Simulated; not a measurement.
# fcc Ag(111) / fcc Au(111) interface, two mixed layers, 2x2: transmission and 2AR

Aim: the specific resistance of the fcc Ag(111) / fcc Au(111) interface, two mixed layers, 2x2. Experiment: current-perpendicular-to-plane resistances of sputtered multilayers at 4.2 K give 2AR = 0.1 ± 0.01 fΩ m² (J. Bass, CPP magnetoresistance of magnetic multilayers: a critical review, arXiv:1511.07387 (2015), Table 10). Those interfaces are textured, rough and intermixed over some layers.

Main program and level: unnamed code; plane-wave DFT, PBE, PAW files; ballistic transport by layer matching (Landauer), zero bias.

## (1) The structure

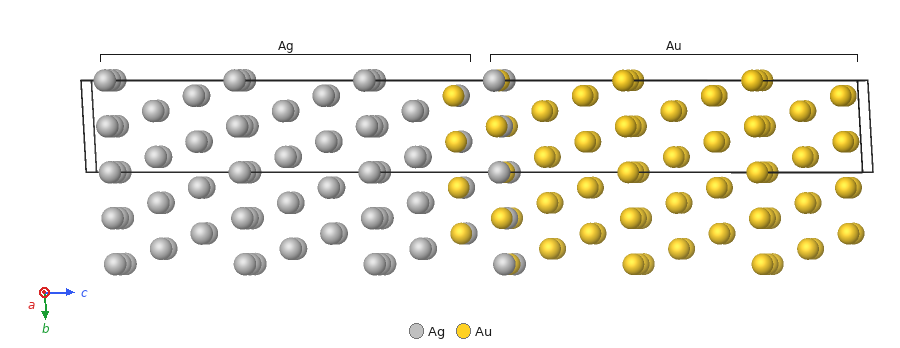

Start, viewed from the side, with the c axis across the page; silver light grey, gold yellow. 1×2×1 cells are drawn. Some periodic images of atoms are drawn too.

The cell holds 72 atoms: 36 Ag and 36 Au. Cell: a = 5.773 Å, b = 5.773 Å, c = 42.424 Å, α = 90.0°, β = 90.0°, γ = 120.0°. It derives from Ag and Au. Regions: Ag, 36 atoms (34 Ag and 2 Au); Au, 36 atoms (2 Ag and 34 Au). The structure's axis is c.

## (2) Transmission: mixed layers, first draw

Sputtered interfaces are intermixed. The two layers next to the interface are filled half and half at random in a 2×2 cell. Energies from -0.06 to 0.06 eV in steps of 0.04 eV are too few for the program's thermal sum, so it prints no conductance; for a metal the transmission near the Fermi level serves, at a fraction of the cost.

input.yaml

```yaml
crystal:
  lattice:
    - [5.7731379597, 0.0, 0.0]
    - [-2.8865689798, 4.9996841326, 0.0]
    - [0.0, 0.0, 42.4238473207]
  atoms:
    - { symbol: Ag, position: [0.0, 0.0, 0.0235716481] }
    - { symbol: Ag, position: [0.0, 0.5, 0.0235716481] }
    - { symbol: Ag, position: [0.5, 0.0, 0.0235716481] }
    - { symbol: Ag, position: [0.5, 0.5, 0.0235716481] }
    - { symbol: Ag, position: [0.1666666667, 0.3333333333, 0.0792894922] }
    - { symbol: Ag, position: [0.1666666667, 0.8333333333, 0.0792894922] }
    - { symbol: Ag, position: [0.6666666667, 0.3333333333, 0.0792894922] }
    - { symbol: Ag, position: [0.6666666667, 0.8333333333, 0.0792894922] }
    - { symbol: Ag, position: [0.3333333333, 0.1666666667, 0.1350073363] }
    - { symbol: Ag, position: [0.3333333333, 0.6666666667, 0.1350073363] }
    - { symbol: Ag, position: [0.8333333333, 0.1666666667, 0.1350073363] }
    - { symbol: Ag, position: [0.8333333333, 0.6666666667, 0.1350073363] }
    - { symbol: Ag, position: [0.0, 0.0, 0.1907251804] }
    - { symbol: Ag, position: [0.0, 0.5, 0.1907251804] }
    - { symbol: Ag, position: [0.5, 0.0, 0.1907251804] }
    - { symbol: Ag, position: [0.5, 0.5, 0.1907251804] }
    - { symbol: Ag, position: [0.1666666667, 0.3333333333, 0.2464430245] }
    - { symbol: Ag, position: [0.1666666667, 0.8333333333, 0.2464430245] }
    - { symbol: Ag, position: [0.6666666667, 0.3333333333, 0.2464430245] }
    - { symbol: Ag, position: [0.6666666667, 0.8333333333, 0.2464430245] }
    - { symbol: Ag, position: [0.3333333333, 0.1666666667, 0.3021608686] }
    - { symbol: Ag, position: [0.3333333333, 0.6666666667, 0.3021608686] }
    - { symbol: Ag, position: [0.8333333333, 0.1666666667, 0.3021608686] }
    - { symbol: Ag, position: [0.8333333333, 0.6666666667, 0.3021608686] }
    - { symbol: Ag, position: [0.0, 0.0, 0.3578787127] }
    - { symbol: Ag, position: [0.0, 0.5, 0.3578787127] }
    - { symbol: Ag, position: [0.5, 0.0, 0.3578787127] }
    - { symbol: Ag, position: [0.5, 0.5, 0.3578787127] }
    - { symbol: Ag, position: [0.1666666667, 0.3333333333, 0.4135965567] }
    - { symbol: Ag, position: [0.1666666667, 0.8333333333, 0.4135965567] }
    - { symbol: Ag, position: [0.6666666667, 0.3333333333, 0.4135965567] }
    - { symbol: Ag, position: [0.6666666667, 0.8333333333, 0.4135965567] }
    - { symbol: Ag, position: [0.3333333333, 0.1666666667, 0.4693144008] }
    - { symbol: Ag, position: [0.3333333333, 0.6666666667, 0.4693144008] }
    - { symbol: Au, position: [0.8333333333, 0.1666666667, 0.4693144008] }
    - { symbol: Au, position: [0.8333333333, 0.6666666667, 0.4693144008] }
    - { symbol: Ag, position: [0.0, 0.0, 0.5248699564] }
    - { symbol: Au, position: [0.0, 0.5, 0.5248699564] }
    - { symbol: Au, position: [0.5, 0.0, 0.5248699564] }
    - { symbol: Ag, position: [0.5, 0.5, 0.5248699564] }
    - { symbol: Au, position: [0.1666666667, 0.3333333333, 0.5802632234] }
    - { symbol: Au, position: [0.1666666667, 0.8333333333, 0.5802632234] }
    - { symbol: Au, position: [0.6666666667, 0.3333333333, 0.5802632234] }
    - { symbol: Au, position: [0.6666666667, 0.8333333333, 0.5802632234] }
    - { symbol: Au, position: [0.3333333333, 0.1666666667, 0.6356564904] }
    - { symbol: Au, position: [0.3333333333, 0.6666666667, 0.6356564904] }
    - { symbol: Au, position: [0.8333333333, 0.1666666667, 0.6356564904] }
    - { symbol: Au, position: [0.8333333333, 0.6666666667, 0.6356564904] }
    - { symbol: Au, position: [0.0, 0.0, 0.6910497575] }
    - { symbol: Au, position: [0.0, 0.5, 0.6910497575] }
    - { symbol: Au, position: [0.5, 0.0, 0.6910497575] }
    - { symbol: Au, position: [0.5, 0.5, 0.6910497575] }
    - { symbol: Au, position: [0.1666666667, 0.3333333333, 0.7464430245] }
    - { symbol: Au, position: [0.1666666667, 0.8333333333, 0.7464430245] }
    - { symbol: Au, position: [0.6666666667, 0.3333333333, 0.7464430245] }
    - { symbol: Au, position: [0.6666666667, 0.8333333333, 0.7464430245] }
    - { symbol: Au, position: [0.3333333333, 0.1666666667, 0.8018362915] }
    - { symbol: Au, position: [0.3333333333, 0.6666666667, 0.8018362915] }
    - { symbol: Au, position: [0.8333333333, 0.1666666667, 0.8018362915] }
    - { symbol: Au, position: [0.8333333333, 0.6666666667, 0.8018362915] }
    - { symbol: Au, position: [0.0, 0.0, 0.8572295585] }
    - { symbol: Au, position: [0.0, 0.5, 0.8572295585] }
    - { symbol: Au, position: [0.5, 0.0, 0.8572295585] }
    - { symbol: Au, position: [0.5, 0.5, 0.8572295585] }
    - { symbol: Au, position: [0.1666666667, 0.3333333333, 0.9126228255] }
    - { symbol: Au, position: [0.1666666667, 0.8333333333, 0.9126228255] }
    - { symbol: Au, position: [0.6666666667, 0.3333333333, 0.9126228255] }
    - { symbol: Au, position: [0.6666666667, 0.8333333333, 0.9126228255] }
    - { symbol: Au, position: [0.3333333333, 0.1666666667, 0.9680160925] }
    - { symbol: Au, position: [0.3333333333, 0.6666666667, 0.9680160925] }
    - { symbol: Au, position: [0.8333333333, 0.1666666667, 0.9680160925] }
    - { symbol: Au, position: [0.8333333333, 0.6666666667, 0.9680160925] }
kpoints:
  mp_grid: { grid: [5, 5, 1] }
hamiltonian:
  xc: pbe
scf:
  occupations: { method: fermi_dirac, width: 0.1 }
output:
  transmission:
    leads: [[12, 16], [52, 56]]
    kmesh: [16, 16]
    e_range: [-0.06, 0.06]
    de: 0.04
  write_potential: true
  write_density: true
  volumetric_format: npy
  elf: true
```

Launch:

```console
dft run input.yaml --threads 16 --pin off --max-ram 28672MiB --backend cpu --events-out ev --progress --plain --runs-dir out
```

Numbers of over 12 decimals in the logs are rounded to 6 here.

The program printed:

```text
Engine: dft, aarch64-unknown-linux-gnu
Pseudopotentials: kind: paw
Pseudopotential: Ag, paw, valence charge 19, recommended cutoff 420 eV (normal), Ag.paw
Pseudopotential: Au, paw, valence charge 19, recommended cutoff 420 eV (normal), Au.paw
Functional definition: PBE
  parameter kappa = 0.804
  parameter beta = 0.066725
  exchange = pbe_x(kappa = kappa, mu = beta*pi^2/3)
  correlation = pbe_c(beta = beta)
Crystal: 72 atoms, lattice volume = 1224.516 Å³
Basis set: ecut = 420 eV, 24033 PW (Γ)
Bands: 821, of which v1, the nominal top of the filled ones, is band 684 counted from 1 (683 counted from 0)
Symmetry: 1 space group operations
Space group: P1 (ITA 1), of the structure as read, at distance tolerance 1.1e-4 Å
k-points: 13 of 25 (time reversal used)
Non-local potential: Ag, projectors of the file, l = 0: 3, l = 1: 2, l = 2: 2, l = 3: 1
Non-local potential: Au, projectors of the file, l = 0: 3, l = 1: 2, l = 2: 2, l = 3: 1
PAW form: soft (Blöchl's): semilocal exchange-correlation on the pseudo side does not see the compensation charge
PAW one-centre angular grid: Ag, 590 points (default); XC on 64 Gauss nodes
PAW one-centre angular grid: Au, 590 points (default); XC on 64 Gauss nodes
Initial density: superposition of atomic densities (neutral atoms: chi_scale 0, normalization atom), corrected by the library's trained network
Initial wavefunctions: pseudopotential atomic-orbital guess
Functional: x = pbe(κ = 0.804, μ = 0.219515), c = pbe(β = 0.066725)
SCF iter   1: F=—  HF=-746635.289459 eV  |F-HF|=—  |Δ(HF+E_count)|=         —  Δρ=4.58e-3  dr2=5.37e1  ethr=1.77e-3  ⟨swp⟩=4.5  Hψ=31773  notcnv=0  defer=715
preconditioner: auto → Kerker (q_TF=auto, 2.779 Å⁻¹)  [metal: Δε(μ)=0.011 eV  Ē_g=10.630 eV  σ=0.100 eV  W_gap=0.03  n_scr=474 (ndim 8)  ℏωp=29.9 eV  f_vac=0.000  D(μ)=21.21/eV (n_scr^D=124)]
SCF iter   2: F=—  HF=-746635.173177 eV  |F-HF|=—  |Δ(HF+E_count)|=   1.16e-1  Δρ=2.43e-3  dr2=2.60e1  ethr=1.77e-3  ⟨swp⟩=1.0  Hψ=12285  notcnv=0  defer=737
SCF iter   3: F=—  HF=-746635.037843 eV  |F-HF|=—  |Δ(HF+E_count)|=   1.35e-1  Δρ=1.16e-3  dr2=4.58e0  ethr=1.77e-3  ⟨swp⟩=1.0  Hψ=9338  notcnv=0  defer=737
SCF iter   4: F=—  HF=-746635.007204 eV  |F-HF|=—  |Δ(HF+E_count)|=   3.06e-2  Δρ=4.20e-4  dr2=2.71e-2  ethr=3.35e-4  ⟨swp⟩=1.0  Hψ=9338  notcnv=0  defer=997
SCF iter   5: F=—  HF=-746635.007419 eV  |F-HF|=—  |Δ(HF+E_count)|=   2.14e-4  Δρ=1.68e-4  dr2=5.42e-3  ethr=1.98e-6  ⟨swp⟩=1.0  Hψ=10703  notcnv=0  defer=1000
SCF iter   6: F=—  HF=-746635.007427 eV  |F-HF|=—  |Δ(HF+E_count)|=   8.29e-6  Δρ=4.86e-5  dr2=2.12e-4  ethr=3.97e-7  ⟨swp⟩=1.0  Hψ=9326  notcnv=0  defer=1000
SCF iter   7: F=—  HF=-746635.007384 eV  |F-HF|=—  |Δ(HF+E_count)|=   4.27e-5  Δρ=1.43e-5  dr2=3.49e-5  ethr=1.55e-8  ⟨swp⟩=1.2  Hψ=9418  notcnv=0  defer=1000
SCF iter   8: F=—  HF=-746635.009872 eV  |F-HF|=—  |Δ(HF+E_count)|=   2.49e-3  Δρ=5.57e-6  dr2=7.45e-6  ethr=2.55e-9  ⟨swp⟩=1.1  Hψ=10041  notcnv=0  defer=1044
SCF iter   9: F=—  HF=-746635.009872 eV  |F-HF|=—  |Δ(HF+E_count)|=   1.03e-7  Δρ=2.56e-6  dr2=1.16e-6  ethr=5.45e-10  ⟨swp⟩=1.1  Hψ=9331  notcnv=0  defer=1044
SCF iter  10: F=—  HF=-746635.009872 eV  |F-HF|=—  |Δ(HF+E_count)|=   2.72e-8  Δρ=8.73e-7  dr2=2.57e-7  ethr=8.47e-11  ⟨swp⟩=1.0  Hψ=9326  notcnv=0  defer=1044
SCF iter  11: F=-746635.009872 eV  HF=-746635.009872 eV  |F-HF|=4.21e-8  |Δ(HF+E_count)|=   4.54e-9  Δρ=5.32e-7  dr2=4.30e-8  ethr=7.31e-12  ⟨swp⟩=9.2  Hψ=41488  notcnv=0
SCF 1 converged in 11 iterations: F = -746635.009872 eV  dr2 = 4.30e-8
  greatest PAW one-centre occupation: 1.000 electrons in one spin orbital (limit 2), on the Ag atom at site 27 (counted from 0), in its partial waves of l = 0
transmission: 432 of 4290 steps passed
transmission: 876 of 4290 steps passed
[...]
transmission: 4290 of 4290 steps passed
SCF converged after 11 iterations
Free energy (F): -746635.009872 eV
Harris-Foulkes:  -746635.009872 eV  (|F-HF|=4.21e-8)
Internal energy: -746634.286225 eV  (E = F + TS)
E sigma→0 (E₀):  -746634.648048 eV
Entropy (-TS):   -0.723647 eV (-10.051 meV/atom)
Fermi energy:    19.028301 eV
--- Per-component energies (eV) ---
  E_band       = -15796.514060
  E_kinetic    = 40783.353934
  E_local      = -140159.048708  (includes V_loc(G=0)·N_el)
  E_nonlocal   = 5547.292590
  E_hartree    = 62121.458050
  E_xc         = -14881.483808
  E_vxc        = -18389.938620  (∫ρ·V_xc dr)
  E_paw        = -489909.949915  (= ΣΔE_a)
  E_vpaw       = -27821.140986  (= ΣTr[D̂ρ^β])
  E_aug_tail   = 0.065338  (compensation charges beyond the density's cutoff)
  E_ewald      = -210135.973705
  E_smearing   = -0.723647  (= −TS)
  E_closure    = -0.000000  (closes the sum)
  Σ components = -746635.009872   (vs F -746635.009872, Δ=0.00e0)
--- Band table (eV; the first three rows and the last of 13) ---
  k-point 0: bands = [... 680 lower, 19.2775, 19.6476, 19.6573, 19.6680, 19.7097, 19.7162, 19.7218, 19.9311, ... 133 higher]
  k-point 1: bands = [... 680 lower, 18.8091, 18.8622, 18.8644, 19.0151, 19.0225, 19.1532, 19.1617, 19.3097, ... 133 higher]
  k-point 2: bands = [... 680 lower, 18.7799, 18.8069, 18.8742, 18.8874, 19.0336, 19.0710, 19.0964, 19.1255, ... 133 higher]
  k-point 12: bands = [... 680 lower, 18.3802, 18.6033, 18.6524, 19.0528, 19.0571, 19.4752, 19.4788, 19.7924, ... 133 higher]
--- Transmission ---
  basis      : 253 plane waves across, 33 finite elements along
  points     : 130, standing for a mesh of 16 x 16
  energies   : 4 from -0.060000 to 0.060000 eV about the Fermi level, 0.040000 eV apart; the leads are filled to 0.000000 eV, and channels, transmission and decay are at -0.020000 eV
  crystal 0  : Ag4, at the sites [12, 16], period 2.3638 Å, over 18.91 Å; its Hamiltonian steps by up to 2.1 meV
    offset         : up to 0.0000 Å between an atom of the period and one for which it stands
    channels       : 3.128906e0 a spin
    conductance    : none, the energies end too early or step too widely for 300 K: set another output.transmission.e_range or a lower de, or, where they end at an eighth of basis.ecutwfc, a higher one
  crystal 1  : Au4, at the sites [52, 56], period 2.3500 Å, over 18.80 Å; its Hamiltonian steps by up to 2.3 meV
    offset         : up to 0.0000 Å between an atom of the period and one for which it stands
    channels       : 3.175781e0 a spin
    conductance    : none, the energies end too early or step too widely for 300 K: set another output.transmission.e_range or a lower de, or, where they end at an eighth of basis.ecutwfc, a higher one
  junction   : crystal 0 to crystal 1, 9.97 to 31.19 Å
    transmission   : 3.021815e0 a spin
    conductance    : none, the energies end too early or step too widely for 300 K: set another output.transmission.e_range or a lower de, or, where they end at an eighth of basis.ecutwfc, a higher one
```

Wall time 15 min (16 threads of Arm Neoverse V2, shared host); peak memory 14 GiB; 3.2 h of CPU time.

Reading the cycles: dr2 is the Hartree energy of the density residual (eV), the measure of convergence; HF is the Harris–Foulkes estimate of the energy, which meets the free energy F at convergence.

This step gave:

```
free energy                                    : -746635.0099 eV
energy at zero smearing                        : -746634.6480 eV
Fermi energy                                   : 19.03 eV
cell area                                      : 28.86 Å²
transmission per spin nearest the Fermi level  : 3.022
open channels per spin nearest the Fermi level : 3.129
open channels per spin, upper lead             : 3.176
step of the lead's potential                   : 2.1 meV
step of the upper lead's potential             : 2.3 meV
```

Per spin. Transmission, zone mean against energy, zero at the Fermi level:

```csv
energy (eV),"transmission, zone mean"
-0.0600,3.01
-0.0200,3.02
0.0200,3.03
0.0600,3.03
```

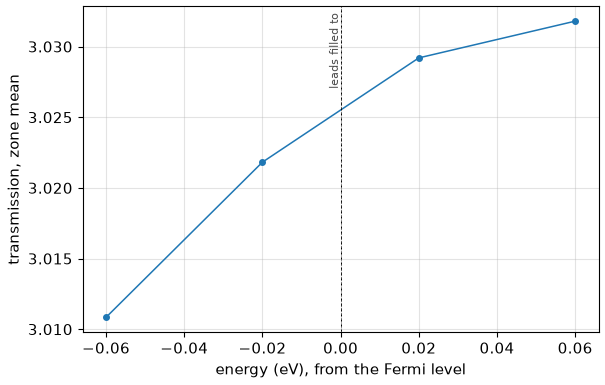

Transmission, zone mean against energy.

Per spin. Table of open channels, zone mean by energy, zero at the Fermi level:

```csv
energy (eV),lead,upper lead
-0.0600,3.15,3.13
-0.0200,3.13,3.18
0.0200,3.13,3.18
0.0600,3.13,3.18
```

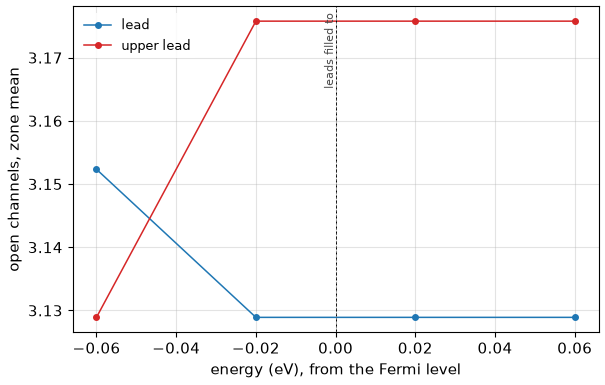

Open channels, zone mean against energy.

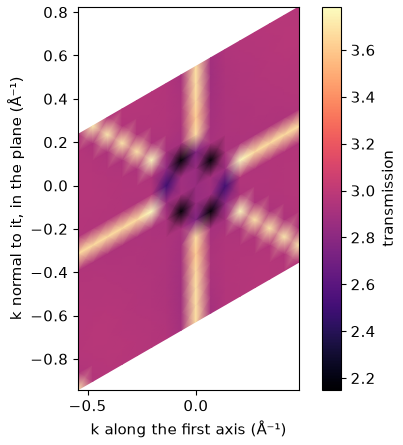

Transmission over k1 and k2. At -0.0200 eV from the Fermi level (the log's summary may quote the solved energy on the other side of it).

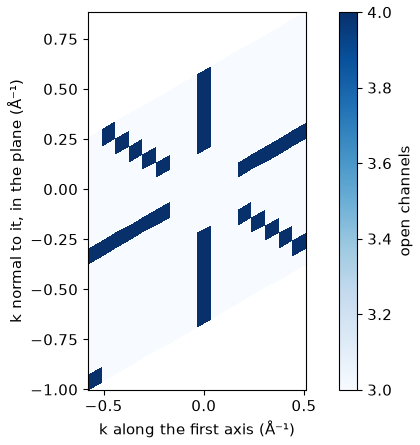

Open channels over k1 and k2. At -0.0200 eV from the Fermi level (the log's summary may quote the solved energy on the other side of it).

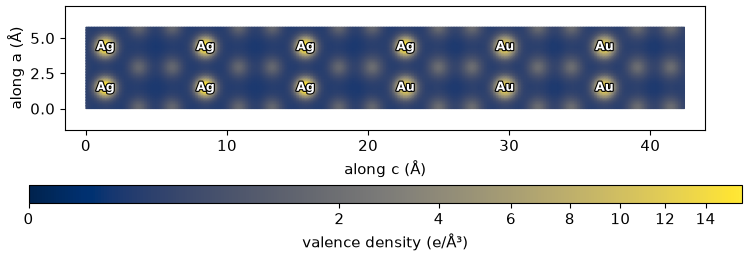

Valence density in the ca plane at fractional y = 0.000, with atoms of Ag and Au within 0.2 Å of it. It is the smooth field of the valence electrons, not physical close to the nuclei. The map starts off the cell's origin, so that atoms lie inside it. The colour scale is stretched toward low values.

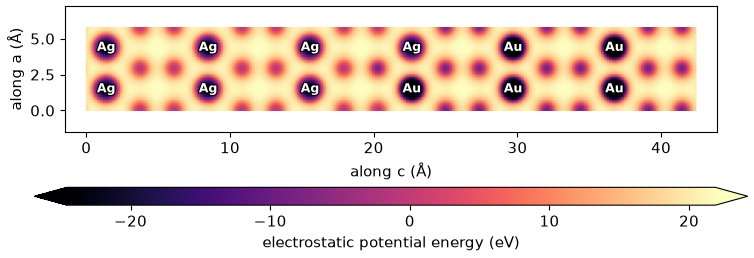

Electrostatic potential energy in the ca plane at fractional y = 0.000, with atoms of Ag and Au within 0.2 Å of it. With pseudopotentials it is smooth inside the atoms' cores, unlike the true potential. The map starts off the cell's origin, so that atoms lie inside it.

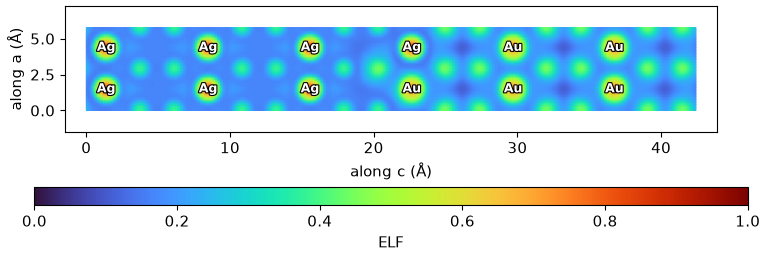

ELF in the ca plane at fractional y = 0.000, with atoms of Ag and Au within 0.2 Å of it. It is the smooth field of the valence electrons, not physical close to the nuclei. The map starts off the cell's origin, so that atoms lie inside it.

Over the solved energies the transmission per spin lies between 3.01 and 3.03, out of 3.13 channels of the lead on average (up to 3.15).

## (3) Resistance: mixed layers, first draw

This step: plane-wave DFT, PBE, PAW files; ballistic transport by layer matching (Landauer), zero bias; specific resistance of one interface, 1/T less the mean of the leads' 1/N.

This step gave:

* area resistance: 0.04927 fΩ m²
* T over the leads' mean channel count: 0.9600
* twice the interface resistance (2AR, or 2AR* for magnets): 0.09854 fΩ m²

Twice the interface resistance is 0.0985 fΩ m² here, against 0.1 measured.

By hand, with T and the leads' channels N averaged over the energies near the Fermi level: RA = A (h/2e²)(1/T − ½[1/N₁ + 1/N₂]) = 28.86×10⁻²⁰ m² × 12 906 Ω × (1/3.023 − ½[1/3.135 + 1/3.164]) = 0.0493 fΩ m².

(Continued in part 2 of 2.)

[Logs are printed without paths, hosts, clocks, repeated set-up lines and the standing remarks that a program may print on its own settings, such as how far it seeks lower states.]

[Hosts, paths, dates, database ids (printed as entryN), source tags and the programs' standing remarks are cut or masked in the printed files.]
